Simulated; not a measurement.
# Electron bands of TiS₂

TiS₂, trigonal, space group P3̄m1 (No. 164); a = 3.361 Å and c = 5.520 Å. The plot shows bands calculated with the PBE functional (a plane-wave cutoff of 420 eV and 15 × 15 × 8 k-points). Dots are the computed points. Zero is the Fermi level.

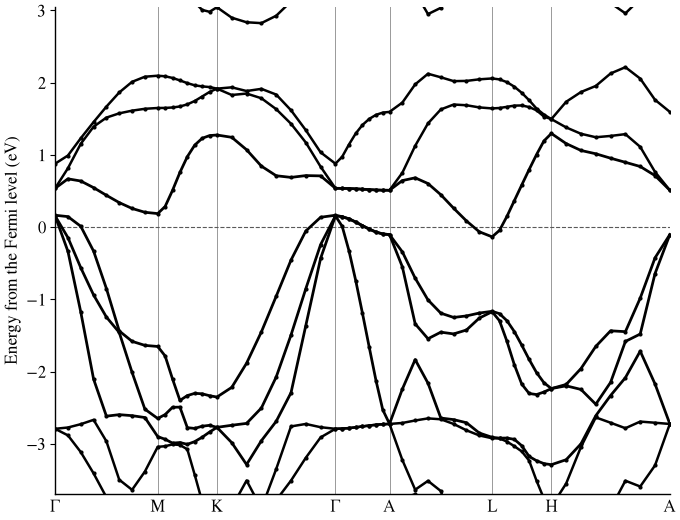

Four bands cross the Fermi level on these lines, so there is no gap. The bands overlap by only 0.30 eV, and PBE tends to make gaps too small, so the real material may have a small gap. The lowest of them runs from −3.29 eV at H to 0.15 eV at Γ. Another, higher up, runs from −2.79 eV between K and M (about 37 % of the way from K) to 0.15 eV at Γ.

Measured cost of the runs behind these results (PBE+D3(BJ), TiS2, 3 atoms, k-mesh 15×15×8, cutoff 420 eV), all on 4 threads of Arm Neoverse V2, shared host:

| run | dense mesh | wall time |
| --- | --- | --- |
| SCF | – | 2.2 s |
| SCF, dense-mesh levels and bands, from a saved state | 18×18×10 | 5 s |
